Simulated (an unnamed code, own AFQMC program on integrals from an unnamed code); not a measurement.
**WN (doublet): AFQMC on the coupled-cluster ladder at distance W1–N2 = 2.284 Å, def2-SVP**

Aim: compute WN (doublet) with auxiliary-field quantum Monte Carlo on the same integrals as coupled cluster, and set the energies side by side.

Computed with the unnamed code, Gaussian basis, and an in-house AFQMC program on its integrals; all values are calculated. Level: def2-SVP, frozen cores.

To be run: PBE (unrestricted); r2SCAN (unrestricted); PBE0 (unrestricted); B3LYP (unrestricted); wB97M-V (unrestricted); B2PLYP (unrestricted); CCSD(T) on UHF; Phaseless AFQMC, CISD trial on UHF; Phaseless AFQMC, single-determinant trial on UHF; CCSD(T) on ROHF; Phaseless AFQMC, single-determinant trial on ROHF.

15 further runs of the same task are left out: 1 for a known fault of the program, 7 that didn't finish, 7 set aside as unsound or not needed. Runs told in other sessions of the task aren't counted.

### 1 The system

The geometry derives from a PBE0/def2-TZVP stationary point (not a proven minimum). One bond is set to the value named and the two fragments are kept rigid. No spin-orbit coupling is included. Elements past krypton take def2 core potentials.

2 atoms, charge 0, spin multiplicity 2.

Atoms are counted from 1 here; the program's logs count them from 0.

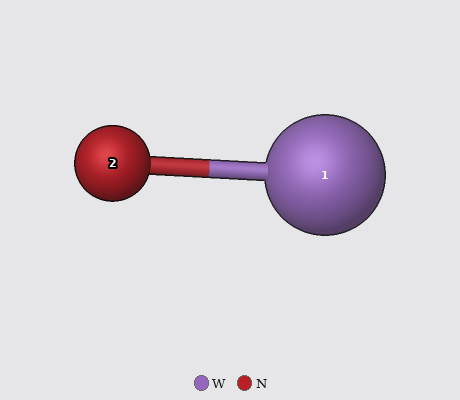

The geometry (tungsten purple, nitrogen red); atoms are numbered from 1 in the order of the file.

As a file:

```xyz
2
NW
W     0.0000    0.0000    0.0000
N     0.0000    0.0000    2.2840
```

### 2 PBE (unrestricted)

The input, in.yaml:

```yaml
crystal:
  periodic: [false, false, false]
  atoms:
    - {symbol: W, position_ang: [0.000000, 0.000000, 0.000000]}
    - {symbol: N, position_ang: [0.000000, 0.000000, 2.284000]}
basis:
  gaussian: {orbitals: def2-SVP}
magnetization: {spin_polarized: true, initial_magnetization: 1}
hamiltonian: {xc: {name: PBE}}
output: {orbitals: {seedname: orbitals}}
```

On the command line:

```bash
dft run in.yaml --threads 1 --pin off --events-out ev --progress --plain --max-ram 1382MiB
```

The log of the run:

```text
Functional definition: PBE
  name "PBE"
  cite "Perdew, Burke & Ernzerhof, Phys. Rev. Lett. 77, 3865 (1996) doi:10.1103/PhysRevLett.77.3865"
  parent pbe
  parameter kappa = 0.804
  parameter beta = 0.06672455060314922
  exchange = pbe_x(kappa = kappa, mu = beta*pi^2/3)
  correlation = pbe_c(beta = beta)
479 factors; their error is unknown
mean field evaluation 1: about -3275.6264 eV, gradient 7.4e1 eV
mean field evaluation 2: about -2962.5938 eV, gradient 1.3e2 eV
mean field evaluation 4: about -3250.4297 eV, gradient 9.1e1 eV
mean field evaluation 8: about -3306.3797 eV, gradient 2.3e0 eV
mean field evaluation 16: about -3306.7675 eV, gradient 6.9e-4 eV
mean field evaluation 32: about -3100.5743 eV, gradient 1.2e2 eV
mean field evaluation 64: about -3306.4446 eV, gradient 5.3e-1 eV
mean field evaluation 96: about -3306.4680 eV, gradient 4.5e-1 eV
mean field evaluation 128: about -3305.8610 eV, gradient 4.7e-3 eV
mean field evaluation 160: about -3298.8878 eV, gradient 1.8e1 eV
mean field evaluation 192: about -3305.5343 eV, gradient 1.1e-3 eV
mean field evaluation 224: about -3305.4281 eV, gradient 8.8e-1 eV
mean field evaluation 256: about -3306.0791 eV, gradient 2.7e0 eV
mean field evaluation 288: about -3305.6116 eV, gradient 3.7e0 eV
mean field evaluation 320: about -3303.9810 eV, gradient 8.1e-1 eV
mean field evaluation 352: about -3306.4286 eV, gradient 5.1e-2 eV
mean field -3306.76750879 eV, -121.5214645404 hartree, gradient 4.1e-6 eV, S^2 2.707427; 24 other end points of the search recorded, 0 dependent functions left out
reference -3306.76754322 eV, -121.5214658059 hartree; 11, 10 occupied and 35, 36 virtual orbitals, 479 factors
Total energy: -3306.76754322 eV, -121.5214658059 hartree
```

Run time: 42 s. Hardware: 1 thread of Intel Xeon Platinum 8175M at 2.50GHz (Skylake/Cascade Lake), shared host.

From the report: ⟨S²⟩ of the determinant 2.707 (pure doublet: 0.75). The determinant of PBE (⟨S²⟩ 2.71) is far from a pure spin state, so its energy mixes those of several spin states; that is harmless only where they are near-degenerate.

### 3 r2SCAN (unrestricted)

Changes to in.yaml since step 2:

```diff
@@ -8,3 +8,2 @@
 magnetization: {spin_polarized: true, initial_magnetization: 1}
-hamiltonian: {xc: {name: PBE}}
-output: {orbitals: {seedname: orbitals}}
+hamiltonian: {xc: {name: r2SCAN}}
```

Same command.

The log of the run (excerpt; [...] marks lines left out):

```text
Functional definition: r2SCAN
  name "r2SCAN"
  cite "Furness, Kaplan, Ning, Perdew & Sun, J. Phys. Chem. Lett. 11, 8208 (2020) doi:10.1021/acs.jpclett.0c02405"
  cite "Furness, Kaplan, Ning, Perdew & Sun, J. Phys. Chem. Lett. 11, 9248 (2020) doi:10.1021/acs.jpclett.0c03077"
  parent r2scan
[...]
479 factors; their error is unknown
[...]
mean field -3307.68181305 eV, -121.5550646023 hartree, gradient 7.8e-6 eV, S^2 3.240033; 17 other end points of the search recorded, 0 dependent functions left out
reference -3307.68183138 eV, -121.5550652758 hartree; 11, 10 occupied and 35, 36 virtual orbitals, 479 factors
Total energy: -3307.68183138 eV, -121.5550652758 hartree
```

Run time: 64 s. Hardware: 1 thread of Intel Xeon Platinum 8175M at 2.50GHz (Skylake/Cascade Lake), shared host.

From the report: ⟨S²⟩ of the determinant 3.240 (pure doublet: 0.75). The determinant of r2SCAN (⟨S²⟩ 3.24) is far from a pure spin state, so its energy mixes those of several spin states; that is harmless only where they are near-degenerate.

### 4 PBE0 (unrestricted)

Changes to in.yaml since step 3:

```diff
@@ -8,2 +8,3 @@
 magnetization: {spin_polarized: true, initial_magnetization: 1}
-hamiltonian: {xc: {name: r2SCAN}}
+hamiltonian: {xc: {name: PBE0}}
+output: {orbitals: {seedname: orbitals}}
```

The command is unchanged.

The log of the run (excerpt; [...] marks lines left out):

```text
Functional definition: PBE0
  name "PBE0"
  cite "Adamo & Barone, J. Chem. Phys. 110, 6158 (1999) doi:10.1063/1.478522"
  cite "Perdew, Burke & Ernzerhof, Phys. Rev. Lett. 77, 3865 (1996) doi:10.1103/PhysRevLett.77.3865"
  parent pbe
[...]
457 factors; integrals over basis functions are off by at most 7.7e-4 eV
[...]
mean field -3305.18449623 eV, -121.4632899021 hartree, gradient 1.2e-5 eV, S^2 3.242411; 18 other end points of the search recorded, 0 dependent functions left out
reference -3305.18452135 eV, -121.4632908251 hartree; 11, 10 occupied and 35, 36 virtual orbitals, 457 factors
Total energy: -3305.18452135 eV, -121.4632908251 hartree
```

It took 35 s on 1 thread of Intel Xeon Platinum 8175M at 2.50GHz (Skylake/Cascade Lake), shared host.

From the report: ⟨S²⟩ of the determinant 3.242 (pure doublet: 0.75). The determinant of PBE0 (⟨S²⟩ 3.24) is far from a pure spin state, so its energy mixes those of several spin states; that is harmless only where they are near-degenerate.

### 5 B3LYP (unrestricted)

Changes to in.yaml since step 4:

```diff
@@ -8,3 +8,2 @@
 magnetization: {spin_polarized: true, initial_magnetization: 1}
-hamiltonian: {xc: {name: PBE0}}
-output: {orbitals: {seedname: orbitals}}
+hamiltonian: {xc: {name: B3LYP}}
```

Same command.

The log of the run (excerpt; [...] marks lines left out):

```text
Functional definition: B3LYP
  name "B3LYP"
  cite "Stephens, Devlin, Chabalowski & Frisch, J. Phys. Chem. 98, 11623 (1994) doi:10.1021/j100096a001"
  cite "Becke, Phys. Rev. A 38, 3098 (1988) doi:10.1103/PhysRevA.38.3098"
  cite "Lee, Yang & Parr, Phys. Rev. B 37, 785 (1988) doi:10.1103/PhysRevB.37.785"
  cite "Vosko, Wilk & Nusair, Can. J. Phys. 58, 1200 (1980) doi:10.1139/p80-159"
[...]
457 factors; integrals over basis functions are off by at most 7.7e-4 eV
[...]
mean field -3307.95236617 eV, -121.5650072461 hartree, gradient 1.2e-5 eV, S^2 2.996714; 21 other end points of the search recorded, 0 dependent functions left out
reference -3307.95254563 eV, -121.5650138410 hartree; 11, 10 occupied and 35, 36 virtual orbitals, 457 factors
Total energy: -3307.95254563 eV, -121.5650138410 hartree
```

Wall time 43 s (1 thread of Intel Xeon Platinum 8175M at 2.50GHz (Skylake/Cascade Lake), shared host).

From the report: ⟨S²⟩ of the determinant 2.997 (pure doublet: 0.75). The determinant of B3LYP (⟨S²⟩ 3.00) is far from a pure spin state, so its energy mixes those of several spin states; that is harmless only where they are near-degenerate.

### 6 wB97M-V (unrestricted)

Changes to in.yaml since step 5:

```diff
@@ -8,2 +8,3 @@
 magnetization: {spin_polarized: true, initial_magnetization: 1}
-hamiltonian: {xc: {name: B3LYP}}
+hamiltonian: {xc: {name: wB97M-V}}
+output: {orbitals: {seedname: orbitals}}
```

Launched as before.

The log of the run (excerpt; [...] marks lines left out):

```text
Functional definition: wB97M-V
  name "wB97M-V"
  cite "Mardirossian & Head-Gordon, J. Chem. Phys. 144, 214110 (2016) doi:10.1063/1.4952647"
  cite "Becke, J. Chem. Phys. 107, 8554 (1997) doi:10.1063/1.475007"
  cite "Vydrov & Van Voorhis, J. Chem. Phys. 133, 244103 (2010) doi:10.1063/1.3521275"
  # Of w^i u^j: cxij and so on, Table III.
[...]
  gx(w, u) = 1 - cx + cx01*u + cx10*w
  gss(w, u) = css00 + css04*u^4 + css10*w + css20*w^2 + css43*w^4*u^3
  gos(w, u) = cos00 + cos10*w + (cos20 + cos21*u)*w^2 + (cos60 + cos61*u)*w^6
[...]
      + integral(e_c_pw_mod_opposite_spin*gos(b97_w_opposite, b97_u_opposite)) + vv10(b, c)
457 factors; integrals over basis functions are off by at most 7.7e-4 eV
105 factors; integrals over basis functions are off by at most 9.0e-4 eV
[...]
mean field -3304.03320376 eV, -121.4209806839 hartree, gradient 6.8e-6 eV, S^2 3.078133; 24 other end points of the search recorded, 0 dependent functions left out
reference -3304.03324096 eV, -121.4209820510 hartree; 11, 10 occupied and 35, 36 virtual orbitals, 457 factors
Total energy: -3304.03324096 eV, -121.4209820510 hartree
```

Wall time 2.8 min (1 thread of Intel Xeon Platinum 8175M at 2.50GHz (Skylake/Cascade Lake), shared host); peak memory 0.25 GiB.

From the report: ⟨S²⟩ of the determinant 3.078 (pure doublet: 0.75). The determinant of wB97M-V (⟨S²⟩ 3.08) is far from a pure spin state, so its energy mixes those of several spin states; that is harmless only where they are near-degenerate.

### 7 B2PLYP (unrestricted)

Changes to in.yaml since step 6:

```diff
@@ -8,3 +8,3 @@
 magnetization: {spin_polarized: true, initial_magnetization: 1}
-hamiltonian: {xc: {name: wB97M-V}}
-output: {orbitals: {seedname: orbitals}}
+hamiltonian: {xc: {name: B2PLYP}}
+correlation: {electrons: outside_noble_gas}
```

The command is unchanged.

The log of the run (excerpt; [...] marks lines left out):

```text
Functional definition: B2PLYP
  name "B2PLYP"
  cite "Grimme, J. Chem. Phys. 124, 034108 (2006) doi:10.1063/1.2148954"
  cite "Becke, Phys. Rev. A 38, 3098 (1988) doi:10.1103/PhysRevA.38.3098"
  cite "Lee, Yang & Parr, Phys. Rev. B 37, 785 (1988) doi:10.1103/PhysRevB.37.785"
[...]
457 factors; integrals over basis functions are off by at most 7.7e-4 eV
[...]
mean field -3298.28388402 eV, -121.2096970804 hartree, gradient 1.9e-6 eV, S^2 3.407275; 26 other end points of the search recorded, 0 dependent functions left out
5 core orbitals not correlated: weight in the atoms' cores, before any rotation towards them, 0.999 or more for the frozen orbitals, at most 0.000 for the correlated occupied ones
reference -3298.28399536 eV, -121.2097011724 hartree; 6, 5 occupied and 35, 36 virtual orbitals, 457 factors
second order -6.66420904 eV of doubles, -0.00000000 eV of singles
Total energy: -3300.08333181 eV, -121.2758255670 hartree
```

It took 72 s on 1 thread of Intel Xeon Platinum 8175M at 2.50GHz (Skylake/Cascade Lake), shared host.

From the report: ⟨S²⟩ of the determinant 3.407 (pure doublet: 0.75). The determinant of B2PLYP (⟨S²⟩ 3.41) is far from a pure spin state, so its energy mixes those of several spin states; that is harmless only where they are near-degenerate.

### 8 CCSD(T) on UHF

Changes to in.yaml since step 7:

```diff
@@ -8,3 +8,2 @@
 magnetization: {spin_polarized: true, initial_magnetization: 1}
-hamiltonian: {xc: {name: B2PLYP}}
-correlation: {electrons: outside_noble_gas}
+correlation: {method: ccsd_t, electrons: outside_noble_gas, hamiltonian_folder: ham}
```

Same command.

The log of the run (excerpt; [...] marks lines left out):

```text
Functional definition: HF
  name "HF"
  cite "Fock, Z. Phys. 61, 126 (1930) doi:10.1007/BF01340294"
  parent pbe
[...]
457 factors; integrals over basis functions are off by at most 7.7e-4 eV
[...]
mean field -3283.17902476 eV, -120.6546037411 hartree, gradient 1.5e-6 eV, S^2 3.778354; 36 other end points of the search recorded, 0 dependent functions left out
determinant -3283.17902476 eV, -120.6546037411 hartree, with singles and doubles -3288.89275712 eV, -120.8645795326 hartree
determinant -3282.77940604 eV, -120.6399180242 hartree, with singles and doubles -3288.29610971 eV, -120.8426531446 hartree
determinant -3282.25928107 eV, -120.6208037840 hartree, with singles and doubles -3288.47031466 eV, -120.8490550585 hartree
determinant -3282.02967165 eV, -120.6123657934 hartree, with singles and doubles -3287.90674549 eV, -120.8283442736 hartree
[...]
determinant -3283.01022904 eV, -120.6484006131 hartree, with singles and doubles -3288.71133399 eV, -120.8579123554 hartree
determinant -3276.07218405 eV, -120.3934321624 hartree, with singles and doubles -3287.35960311 eV, -120.8082371619 hartree
5 core orbitals not correlated: weight in the atoms' cores, before any rotation towards them, 0.998 or more for the frozen orbitals, at most 0.001 for the correlated occupied ones
reference -3283.17902476 eV, -120.6546037411 hartree; 6, 5 occupied and 35, 36 virtual orbitals, 457 factors
second order -4.53776857 eV of doubles, -0.00000000 eV of singles
cycle   1  -5.92830858 eV  change   -1.7e-6 eV  update   4.3e-6
[...]
cycle   7  -5.92832318 eV  change   -2.3e-6 eV  update   8.2e-7
perturbative correction -0.53036969 eV, -0.0194907268 hartree
WARN: the results are in doubt because among natural orbitals the method converges to other amplitudes
Total energy: -3289.63771763 eV, -120.8919563264 hartree
In doubt: among natural orbitals the method converges to other amplitudes
```

Run time: 52 s. Hardware: 1 thread of Intel Xeon Platinum 8175M at 2.50GHz (Skylake/Cascade Lake), shared host.

From the report: ⟨S²⟩ of the determinant 3.778 (pure doublet: 0.75); correlation -6.4587 eV; T1 0.101; largest double amplitude 0.26. The determinant of CCSD(T) (⟨S²⟩ 3.78) is far from a pure spin state, so its energy mixes those of several spin states; high orders of coupled cluster remove much of that, low ones don't. Mind the lines of doubt at the end of the log.

This run also writes the integrals to the folder ham.

### 9 Phaseless AFQMC, CISD trial on UHF

It reads the integrals that the CCSD(T) run on this determinant wrote.

On the command line:

```bash
afqmc ham --method phaseless --trial cisd --walkers 60 --populations 1 --least-time 40 --time-step 0.005 --steps-per-block 50 --equilibration-blocks 40 --max-blocks 300 --target-error 0.0008 --factor-cut 1e-05 --start spin_pure --seed 5993 --release-times 0.24,0.6,1.2,2,3,4.2 --release-step 0.04 --release-every 4 --taylor-order 6
```

The log of the run:

```text
orbitals 41  electrons 6 5  factors 324 of 457
reference energy -120.65460374 Eh
CCSD correlation -0.21786209 Eh in 30 cycles, weight of the determinant in the CISD state 0.5853
energy of the start -120.815552 Eh
 block  time / (1/Eh)  mean weight  energy / Eh
     1     0.250  1.0003  -120.841275
     2     0.500  1.0015  -120.860325
     3     0.750  1.0006  -120.865132
     4     1.000  1.0021  -120.868107
     5     1.250  0.9993  -120.877885
     6     1.500  1.0012  -120.874950
     7     1.750  1.0018  -120.873110
     8     2.000  1.0008  -120.872372
     9     2.250  0.9994  -120.876255
    10     2.500  0.9997  -120.889115
    17     4.250  1.0010  -120.894529
    25     6.250  0.9980  -120.897221
    33     8.250  1.0004  -120.894087
    41    10.250  0.9978  -120.881588
    49    12.250  0.9972  -120.890172
    57    14.250  1.0023  -120.870809
    65    16.250  1.0011  -120.861910
    73    18.250  1.0008  -120.871189
    81    20.250  0.9990  -120.881300
    89    22.250  0.9990  -120.875382
    97    24.250  1.0002  -120.875181
   105    26.250  1.0010  -120.895907
   113    28.250  0.9994  -120.886310
   121    30.250  1.0039  -120.898351
   129    32.250  1.0019  -120.862036
   137    34.250  0.9986  -120.884537
   145    36.250  0.9992  -120.877157
   153    38.250  0.9993  -120.884427
   161    40.250  0.9991  -120.884340
   169    42.250  1.0002  -120.898891
   177    44.250  0.9931  -120.863929
   185    46.250  1.0007  -120.888594
   193    48.250  0.9988  -120.893728
   201    50.250  1.0009  -120.885555
   209    52.250  0.9983  -120.881893
   217    54.250  1.0014  -120.888446
   225    56.250  0.9987  -120.890493
   233    58.250  1.0012  -120.879151
   241    60.250  1.0013  -120.876251
   249    62.250  0.9950  -120.877457
   257    64.250  0.9986  -120.894739
   265    66.250  0.9980  -120.862102
   273    68.250  1.0016  -120.865051
   281    70.250  1.0026  -120.895119
   289    72.250  1.0003  -120.887554
   297    74.250  1.0016  -120.901382
   305    76.250  0.9990  -120.878788
   313    78.250  1.0008  -120.880200
   321    80.250  1.0006  -120.879397
   329    82.250  0.9971  -120.858939
   337    84.250  0.9982  -120.879264
blocks merged  error / Eh  count
     1  0.000688  300
     2  0.000831  150
     4  0.000970  75
     8  0.001184  37
    16  0.001508  18
    32  0.001389  9
released: time / (1/Eh)  energy / Eh  error  mean overlap
  0.24  -120.883190  0.001871  0.9990
  0.60  -120.885040  0.002039  0.9972
  1.20  -120.887060  0.002508  1.0043
  2.00  -120.886122  0.003030  1.0407
  3.00  -120.888876  0.004717  1.0509
  4.20  -120.890771  0.006841  1.0428
energy -120.881075 +/- 0.001508 Eh
```

Energy -3289.3416 ± 0.0410 eV. The run doesn't count as converged. Caveats: constraint bias not in the error; error not settled; error above the target; other amplitudes.

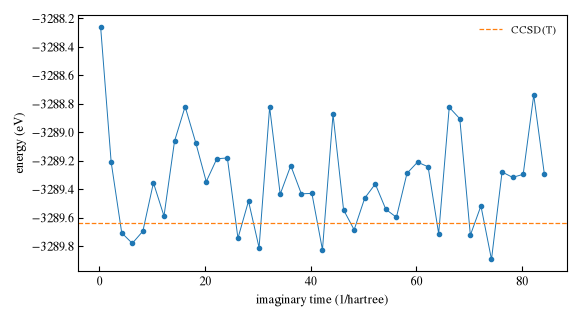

Block energies along the walk.

### 10 Phaseless AFQMC, single-determinant trial on UHF

It reads the integrals that the CCSD(T) run on this determinant wrote.

On the command line:

```bash
afqmc ham --method phaseless --trial hf --walkers 120 --populations 1 --least-time 40 --time-step 0.005 --steps-per-block 20 --equilibration-blocks 160 --max-blocks 600 --target-error 0.0024000000000000002 --factor-cut 1e-05 --start spin_pure --seed 4161 --taylor-order 6
```

The log of the run:

```text
orbitals 41  electrons 6 5  factors 324 of 457
reference energy -120.65460374 Eh
CCSD correlation -0.21786209 Eh in 30 cycles, weight of the determinant in the CISD state 0.5853
energy of the start -120.666367 Eh
 block  time / (1/Eh)  mean weight  energy / Eh
     1     0.100  1.0005  -120.716885
     2     0.200  1.0018  -120.758246
     3     0.300  1.0021  -120.781844
     4     0.400  1.0009  -120.806899
     5     0.500  1.0011  -120.824112
     6     0.600  1.0003  -120.840721
     7     0.700  1.0014  -120.850815
     8     0.800  1.0000  -120.848727
     9     0.900  1.0024  -120.860033
    10     1.000  1.0005  -120.857509
    15     1.500  1.0000  -120.874993
    29     2.900  1.0009  -120.924881
    43     4.300  1.0003  -120.884216
    57     5.700  1.0000  -120.901045
    71     7.100  0.9998  -120.887630
    85     8.500  0.9978  -120.904379
    99     9.900  1.0002  -120.882700
   113    11.300  1.0000  -120.888950
   127    12.700  1.0001  -120.854199
   141    14.100  0.9991  -120.861175
   155    15.500  0.9981  -120.854496
   169    16.900  0.9979  -120.860477
   183    18.300  1.0013  -120.875186
   197    19.700  0.9977  -120.869917
   211    21.100  0.9995  -120.869968
   225    22.500  1.0035  -120.920374
   239    23.900  1.0018  -120.893125
   253    25.300  1.0009  -120.889230
   267    26.700  0.9998  -120.874724
   281    28.100  0.9990  -120.877633
   295    29.500  0.9983  -120.889974
   309    30.900  0.9986  -120.900309
   323    32.300  0.9941  -120.890343
   337    33.700  0.9994  -120.877492
   351    35.100  0.9944  -120.886622
   365    36.500  0.9993  -120.893607
   379    37.900  1.0031  -120.875936
   393    39.300  0.9971  -120.881651
   407    40.700  0.9995  -120.908611
   421    42.100  1.0015  -120.880552
   435    43.500  1.0001  -120.927388
   449    44.900  0.9999  -120.863255
   463    46.300  1.0008  -120.867005
   477    47.700  0.9999  -120.899890
   491    49.100  1.0001  -120.875567
   505    50.500  1.0025  -120.861731
   519    51.900  1.0003  -120.886154
   533    53.300  1.0000  -120.917015
   547    54.700  0.9996  -120.870405
blocks merged  error / Eh  count
     1  0.000963  400
     2  0.001278  200
     4  0.001670  100
     8  0.002048  50
    16  0.002123  25
    32  0.001916  12
energy -120.885707 +/- 0.002123 Eh
```

Energy -3289.4677 ± 0.0578 eV. Caveats: constraint bias not in the error; other amplitudes.

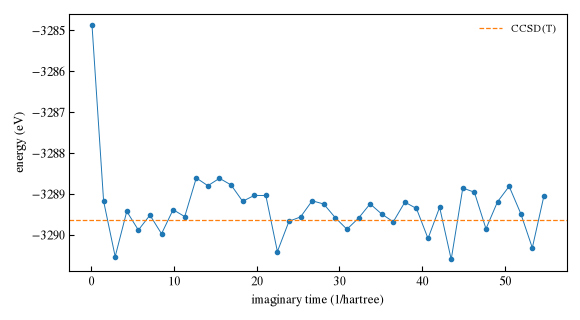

Block energies along the walk.

[end of part 1 of 2]
